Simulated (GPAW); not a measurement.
# K2Se (Fm-3m): G0W0 on several meshes in GPAW

How does the mesh move the gap of K2Se (Fm-3m)?

Program: GPAW 26.7.0. Level of theory: LDA and many-body steps on it, plane waves. Results are calculated unless marked as measured.

### 1. Starting point

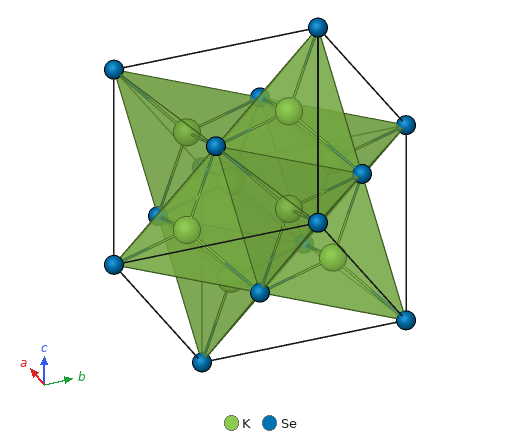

The starting structure, seen from a free direction (potassium green, selenium blue). This picture shows the conventional cell, with its axes. Some periodic images of atoms are drawn too.

Structure file:

```xyz
3
Lattice="0.0000 3.8380 3.8380 3.8380 0.0000 3.8380 3.8380 3.8380 0.0000" Properties=species:S:1:pos:R:3 pbc="T T T"
K     1.9190    1.9190    1.9190
K     5.7570    5.7570    5.7570
Se    0.0000    0.0000    0.0000
```

The cell and positions come from the Crystallography Open Database and are kept as given unless a step says otherwise.

### 2. Empty states on the mesh, 2×2×2 mesh, 390 bands

This step: GPAW 26.7.0; DFT, LDA, plane waves, PAW.

The sums over transitions need many empty states on a uniform mesh; this step solves for them.

run.py

```python
import json
import numpy as np
from gpaw.mpi import world
from gpaw import GPAW

calc = GPAW('gs.gpw').fixed_density(kpts={'size': (2, 2, 2), 'gamma': True},
    parallel={'domain': 1, 'band': 1},
    txt='nscf.txt')
calc.diagonalize_full_hamiltonian(nbands=390)
calc.write('full.gpw', mode='all')
res = {}
kpts = calc.get_ibz_k_points()
res['kpts'] = kpts
res['eigenvalues'] = [calc.get_eigenvalues(kpt=k) for k in range(len(kpts))]
res['n_electrons'] = calc.get_number_of_electrons()

if world.rank == 0:
    with open('result.json', 'w') as f:
        json.dump(res, f, default=lambda x: x.tolist())
```

Started as:

```
mpirun -n 3 gpaw python run.py
```

Numbers of over 12 decimals in the logs are rounded to 6 here.

Log:

```text
Diagonalizing LCAO Hamiltonian
Converting LCAO to pw mode
convergence criteria:
- Maximum integral of absolute [eigenst]ate change: 4e-08 eV^2 / valence electron
maximum number of iterations: 100

SCF iterations
|iter     |     time |      energy | eigst |  dens |
|iter:   1|  |             | +1.12 |       |
|iter:   2|  |             | +0.04 |       |
|iter:   3|  |             | +0.39 |       |
[...]
|iter:  27|  |             | -7.15 |       |
|iter:  28|  |             | -7.39 |       |
|iter:  29|  |             | -7.62c|       |
SCF steps: 29
  __  _  _
 | _ |_)|_||  |
 |__||  | ||/\| - 26.7.0

Input parameters:
  mode=PW(ecut=450.000000),
  convergence={'density': 1e-06, 'bands': -3},
  gpts=array([27, 27, 27]),
  kpts=MonkhorstPack(size=(2, 2, 2), gamma=True),
  maxiter=100,
  nbands=19,
  occupations=Occupations(name='fermi-dirac', width=0.001, fixmagmom=False),
  parallel={'domain': 1, 'band': 1},
  xc=XC(name='LDA')
Matrix size: 2445x2445
# Writing to full.gpw (mode='all')
  [... matrices ...]

timing:  # [seconds]
  Total: 12.168  # ━━━━━━━━━━━━━━━━━━━━━━━━━━━━━━━━━━━━━━━━━━━━━━━━━━━━━━━━━━
```

Wall time 17 s (3 MPI ranks of Arm Neoverse V2, shared host); peak memory 1.6 GiB.

Numbers from this step:

```
gap                                                           : 1.903 eV
k of the valence top                                          : 0.5, 0.5, 0
k of the conduction bottom                                    : 0, 0, 0
least direct gap                                              : 2.040 eV
k points computed                                             : 3
lowest point of the top converged band, above the valence top : 123.1408 eV
```

On this mesh the gap is 1.903 eV.

### 3. 2×2×2

Now the one-shot GW correction: screening in the RPA, then the self-energy of the levels asked for.

This step: G0W0 on LDA, plane waves, PAW.

run.py

```python
import json
import numpy as np
from gpaw.mpi import world
from gpaw.response.g0w0 import G0W0

gw = G0W0('full.gpw',
    filename='gw',
    kpts=[0, 1],
    bands=(10, 14),
    ecut=39,
    nbands=62,
    integrate_gamma='WS',
    ppa=True)
gw.calculate()
res = {mode: {k: v for k, v in r.items() if k != 'sigma_eskwn'}
       for mode, r in gw.all_results.items()}

if world.rank == 0:
    with open('result.json', 'w') as f:
        json.dump(res, f, default=lambda x: x.tolist())
```

Started as:

```
mpirun -n 4 gpaw python run.py
```

Log:

```text
Using integrator: PointIntegrator
FrequencyGridDescriptor(from 0.000+0.000j to 0.000+27.211j eV, 2 points)
Nonperiodic BCs:  [False False False]
Using integrator: PointIntegrator
FrequencyGridDescriptor(from 0.000+0.000j to 0.000+27.211j eV, 2 points)
Nonperiodic BCs:  [False False False]
  ___  _ _ _
 |   || | | |
 | | || | | |
 |__ ||_____|
 |___|

BZ k-points: Symmetries present (total): 48

  [... matrices ...]
8 k-points: 2 x 2 x 2 Monkhorst-Pack grid + [1/4,1/4,1/4]
3 k-points in the irreducible part of the Brillouin zone
       k-points in crystal coordinates                weights
   0:     0.00000000    0.00000000    0.00000000          1/8
   1:     0.50000000    0.50000000    0.00000000          3/8
   2:     0.50000000    0.50000000    0.50000000          4/8

Distributing spins, k-points and bands (1 x 2 x 4) over 4 processes
Number of blocks: 1

Quasi particle states:
k-points (IBZ indices): [0, 1]
Band range: (10, 14)
  [... matrices ...]
Computational parameters:
Plane wave cut-off: 39 eV
Number of bands: 62
Coulomb cutoff: None
Broadening: 0.1 eV

fxc modes: GW
Kernel: RPA
Using Godby-Needs plasmon-pole approximation:
  Fitting energy: i*E0, E0 = 1.000 Hartree
Summing all q:

Calculating screened Coulomb potential
No Coulomb truncation
FrequencyGridDescriptor(from 0.000+0.000j to 0.000+27.211j eV, 2 points)
Removing empty qpoint cache files...

Calculating chi0 body with:
    Ground state adapter containing:
    Number of spins: 1
    Number of kpoints: 8
    Number of irreducible kpoints: 3
    Number of completely occupied states: 12
    Number of partially occupied states: 12
    Occupied states memory: 3.604065 M / cpu

    Linear response parametrization:
    q_c: [0.0, 0.0, 0.0]
    Number of frequency points: 2
    Planewave cutoff: 39.0
    Number of bands: 62
    Number of planewaves: 59
    Broadening (eta): 1e-06
    comm.size: 4
    kncomm.size: 4
    blockcomm.size: 1

    Memory estimate of potentially large arrays:
        chi0_wGG: 0.106232 M / cpu
Integrating chi0 body.

Symmetries of q_c:
    Direct symmetries (Uq -> q): 48
    Indirect symmetries (TUq -> q): 0
In total 48 allowed symmetries.

  [... matrices ...]
3 groups of equivalent kpoints. 62.5% reduction.

Integral kind: response function
Integrating chi0 head and wings.

Symmetries of q_c:
    Direct symmetries (Uq -> q): 48
    Indirect symmetries (TUq -> q): 0
In total 48 allowed symmetries.

  [... matrices ...]
3 groups of equivalent kpoints. 62.5% reduction.

Integral kind: response function wings

Calculating chi0 body with:
    Ground state adapter containing:
    Number of spins: 1
    Number of kpoints: 8
    Number of irreducible kpoints: 3
    Number of completely occupied states: 12
    Number of partially occupied states: 12
    Occupied states memory: 3.604065 M / cpu

    Linear response parametrization:
[... the further q-points ...]

Results:
f:      Occupation numbers
eps:     KS-eigenvalues [eV]
vxc:     KS vxc [eV]
exx:     Exact exchange [eV]
sigma:   Self-energies [eV]
dsigma:  Self-energy derivatives
Z:       Renormalization factors
qp:      QP-energies [eV]

k-point 0 (0): (0.000, 0.000, 0.000)                GW
band       f     eps     vxc     exx   sigma  dsigma       Z      qp
                                                                   GW
  10   1.000   0.817 -13.041 -15.906   2.104  -0.248   0.801   0.208
  11   1.000   0.817 -13.041 -15.906   2.102  -0.248   0.801   0.207
  12   0.000   2.858  -7.664  -3.836  -2.909  -0.194   0.838   3.627
  13   0.000   6.110  -9.349  -4.141  -3.160  -0.205   0.830   7.809

k-point 1 (1): (0.500, 0.500, 0.000)                GW
band       f     eps     vxc     exx   sigma  dsigma       Z      qp
                                                                   GW
  10   1.000   0.954 -13.523 -16.431   2.133  -0.248   0.801   0.333
  11   1.000   0.954 -13.523 -16.431   2.130  -0.248   0.801   0.331
  12   0.000   4.141  -6.537  -2.766  -2.887  -0.190   0.840   4.883
  13   0.000   5.697  -8.973  -4.133  -3.182  -0.203   0.831   7.075
```

The job ended after 4.8 s (4 MPI ranks; peak memory 1.1 GiB; 19 s of CPU time).

This step gave:

```yaml
g0w0_gap_on_the_points_computed: 3.294 eV
least_direct_g0w0_gap_on_the_computed_points: 3.419 eV
z_at_the_valence_top: 0.8013
z_at_the_conduction_bottom: 0.8376
starting_gap_on_the_mesh: 1.903 eV
k_of_the_valence_top: 0.5, 0.5, 0
k_of_the_conduction_bottom: 0, 0, 0
```

The gap on the mesh goes from 1.90 eV to 3.29 eV, a correction of +1.39 eV.

### 4. Empty states on the mesh, 4×4×4 mesh, 72 bands

This step: DFT, LDA, plane waves, PAW.

run.py

```python
import json
import numpy as np
from gpaw.mpi import world
from gpaw import GPAW

calc = GPAW('gs.gpw').fixed_density(kpts={'size': (4, 4, 4), 'gamma': True},
    nbands=84,
    convergence={'bands': 72},
    txt='nscf.txt')
calc.write('full.gpw', mode='all')
res = {}
kpts = calc.get_ibz_k_points()
res['kpts'] = kpts
res['eigenvalues'] = [calc.get_eigenvalues(kpt=k) for k in range(len(kpts))]
res['n_electrons'] = calc.get_number_of_electrons()

if world.rank == 0:
    with open('result.json', 'w') as f:
        json.dump(res, f, default=lambda x: x.tolist())
```

Started as:

```
mpirun -n 4 gpaw python run.py
```

Log:

```text
Diagonalizing LCAO Hamiltonian
Converting LCAO to pw mode
convergence criteria:
- Maximum integral of absolute [eigenst]ate change: 4e-08 eV^2 / valence electron
maximum number of iterations: 100

SCF iterations
|iter     |     time |      energy | eigst |  dens |
|iter:   1|  |             | +3.83 |       |
|iter:   2|  |             | +2.57 |       |
|iter:   3|  |             | +1.40 |       |
[...]
|iter:  11|  |             | -6.32 |       |
|iter:  12|  |             | -7.24 |       |
|iter:  13|  |             | -7.60c|       |
SCF steps: 13
  __  _  _
 | _ |_)|_||  |
 |__||  | ||/\| - 26.7.0

Input parameters:
  mode=PW(ecut=450.000000),
  convergence={'bands': 72},
  gpts=array([27, 27, 27]),
  kpts=MonkhorstPack(size=(4, 4, 4), gamma=True),
  maxiter=100,
  nbands=84,
  occupations=Occupations(name='fermi-dirac', width=0.001, fixmagmom=False),
  parallel={},
  xc=XC(name='LDA')
# Writing to full.gpw (mode='all')
  [... matrices ...]

timing:  # [seconds]
  Total: 0.028  # ━━━━━━━━━━━━━━━━━━━━━━━━━━━━━━━━━━━━━━━━━━━━━━━━━━━━━━━━━━━
```

The job ended after 11 s (4 MPI ranks; peak memory 0.75 GiB; 45 s of CPU time).

This step gave:

```yaml
gap: 1.903 eV
k_of_the_valence_top: 0.5, 0.5, 0
k_of_the_conduction_bottom: 0, 0, 0
least_direct_gap: 2.040 eV
k_points_computed: 8
lowest_point_of_the_top_converged_band_above_the_valence_top: 32.78 eV
```

On this mesh the gap is 1.903 eV.

### 5. 4×4×4

This step: G0W0 on LDA, plane waves, PAW.

run.py

```python
import json
import numpy as np
from gpaw.mpi import world
from gpaw.response.g0w0 import G0W0

gw = G0W0('full.gpw',
    filename='gw',
    kpts=[0, 5],
    bands=(10, 14),
    ecut=39,
    nbands=62,
    integrate_gamma='WS',
    ppa=True)
gw.calculate()
res = {mode: {k: v for k, v in r.items() if k != 'sigma_eskwn'}
       for mode, r in gw.all_results.items()}

if world.rank == 0:
    with open('result.json', 'w') as f:
        json.dump(res, f, default=lambda x: x.tolist())
```

Started as:

```
mpirun -n 4 gpaw python run.py
```

Log:

```text
Using integrator: PointIntegrator
FrequencyGridDescriptor(from 0.000+0.000j to 0.000+27.211j eV, 2 points)
Nonperiodic BCs:  [False False False]
Using integrator: PointIntegrator
FrequencyGridDescriptor(from 0.000+0.000j to 0.000+27.211j eV, 2 points)
Nonperiodic BCs:  [False False False]
  ___  _ _ _
 |   || | | |
 | | || | | |
 |__ ||_____|
 |___|

BZ k-points: Symmetries present (total): 48

  [... matrices ...]
64 k-points: 4 x 4 x 4 Monkhorst-Pack grid + [1/8,1/8,1/8]
8 k-points in the irreducible part of the Brillouin zone
       k-points in crystal coordinates                weights
   0:     0.00000000    0.00000000    0.00000000          1/64
   1:     0.25000000    0.25000000    0.00000000          6/64
   2:     0.25000000    0.25000000    0.25000000          8/64
[...]
6:     0.50000000    0.50000000    0.25000000         24/64
   7:     0.50000000    0.50000000    0.50000000          4/64

Distributing spins, k-points and bands (1 x 2 x 4) over 4 processes
Number of blocks: 1

Quasi particle states:
k-points (IBZ indices): [0, 5]
Band range: (10, 14)
  [... matrices ...]
Computational parameters:
Plane wave cut-off: 39 eV
Number of bands: 62
Coulomb cutoff: None
Broadening: 0.1 eV

fxc modes: GW
Kernel: RPA
Using Godby-Needs plasmon-pole approximation:
  Fitting energy: i*E0, E0 = 1.000 Hartree
Summing all q:

Calculating screened Coulomb potential
No Coulomb truncation
FrequencyGridDescriptor(from 0.000+0.000j to 0.000+27.211j eV, 2 points)
Removing empty qpoint cache files...

Calculating chi0 body with:
    Ground state adapter containing:
    Number of spins: 1
    Number of kpoints: 64
    Number of irreducible kpoints: 8
    Number of completely occupied states: 12
    Number of partially occupied states: 12
[...]
Number of frequency points: 2
    Planewave cutoff: 39.0
    Number of bands: 62
    Number of planewaves: 59
    Broadening (eta): 1e-06
    comm.size: 4
    kncomm.size: 4
    blockcomm.size: 1

    Memory estimate of potentially large arrays:
        chi0_wGG: 0.106232 M / cpu
Integrating chi0 body.

Symmetries of q_c:
    Direct symmetries (Uq -> q): 48
    Indirect symmetries (TUq -> q): 0
In total 48 allowed symmetries.

  [... matrices ...]
8 groups of equivalent kpoints. 87.5% reduction.

Integral kind: response function
Integrating chi0 head and wings.

Symmetries of q_c:
    Direct symmetries (Uq -> q): 48
    Indirect symmetries (TUq -> q): 0
In total 48 allowed symmetries.

  [... matrices ...]
8 groups of equivalent kpoints. 87.5% reduction.

Integral kind: response function wings

Calculating chi0 body with:
    Ground state adapter containing:
    Number of spins: 1
    Number of kpoints: 64
    Number of irreducible kpoints: 8
    Number of completely occupied states: 12
    Number of partially occupied states: 12
    Occupied states memory: 3.604065 M / cpu

    Linear response parametrization:
[... the further q-points ...]

Results:
f:      Occupation numbers
eps:     KS-eigenvalues [eV]
vxc:     KS vxc [eV]
exx:     Exact exchange [eV]
sigma:   Self-energies [eV]
dsigma:  Self-energy derivatives
Z:       Renormalization factors
qp:      QP-energies [eV]

k-point 0 (0): (0.000, 0.000, 0.000)                GW
band       f     eps     vxc     exx   sigma  dsigma       Z      qp
                                                                   GW
  10   1.000   0.817 -13.041 -15.734   1.988  -0.248   0.801   0.253
  11   1.000   0.817 -13.041 -15.734   1.987  -0.248   0.801   0.252
  12   0.000   2.858  -7.664  -4.193  -2.609  -0.182   0.846   3.587
[...]
k-point 1 (5): (0.500, 0.500, 0.000)                GW
band       f     eps     vxc     exx   sigma  dsigma       Z      qp
                                                                   GW
[...]
12   0.000   4.141  -6.537  -2.873  -2.750  -0.181   0.847   4.915
  13   0.000   5.697  -8.973  -4.231  -3.049  -0.193   0.838   7.116
```

It took 18 s on 4 MPI ranks; peak memory 1.3 GiB.

Numbers from this step:

```
G0W0 gap on the points computed              : 3.223 eV
least direct G0W0 gap on the computed points : 3.335 eV
Z at the valence top                         : 0.8016
Z at the conduction bottom                   : 0.8461
starting gap on the mesh                     : 1.903 eV
k of the valence top                         : 0.5, 0.5, 0
k of the conduction bottom                   : 0, 0, 0
```

Against G0W0 in GPAW (2×2×2 mesh, 62 bands, screening to 39 eV, Godby-Needs plasmon pole), the gap moves by −0.071 eV.

### 6. Side by side

Times are wall times on 4 MPI ranks of Arm Neoverse V2, shared host, good to a factor of about two.

```tsv
run	mesh	bands	screening cutoff (eV)	DFT gap (eV)	gap on the mesh (eV)	direct (eV)	time
2×2×2	2×2×2	62	39	1.903	3.294	3.419	4.8 s
4×4×4	4×4×4	62	39	1.903	3.223	3.335	18 s
```

### 7. Outcome

| Quantity | Value |
| --- | --- |
| 2×2×2 | 3.294 eV |
| 4×4×4 | 3.223 eV |
| known limits | not at the basis limit; no spin-orbit coupling; coarse k mesh |

In words: 4×4×4: −0.071 eV against 2×2×2. Bands and cutoff are finite, so the gap is not at the basis limit. The miss can reach some tenths of an eV and take either sign; the mesh is an error of its own. These stock PAW sets were not made for GW; the filled d or f shell of Se lies in the frozen core, which bears on start and correction. In the G0W0 runs levels were corrected at 2 k points alone, so a gap called «on the mesh» is the least over those, and an edge elsewhere would be missed. The 2×2×2 mesh is coarse for this cell, which bears on the long-range parts of exchange and screening. Mesh or cutoff lie under what a gap needs, so these runs test behaviour and cost; their gaps are not to be quoted. The many-body steps are scalar-relativistic: spin-orbit coupling is not in them.

[Paths, hosts, dates, memory and timing lines, banners, echoed tables and standing remarks are left out of the program output.]

[Logs are printed without paths, hosts, clocks, repeated set-up lines and the standing remarks that a program may print on its own settings, such as how far it seeks lower states.]

[Runs of the session that timed out or met a known fault of the program may be left out.]

[Hosts, paths, dates, database ids (printed as entryN), source tags and the programs' standing remarks are cut or masked in the printed files.]
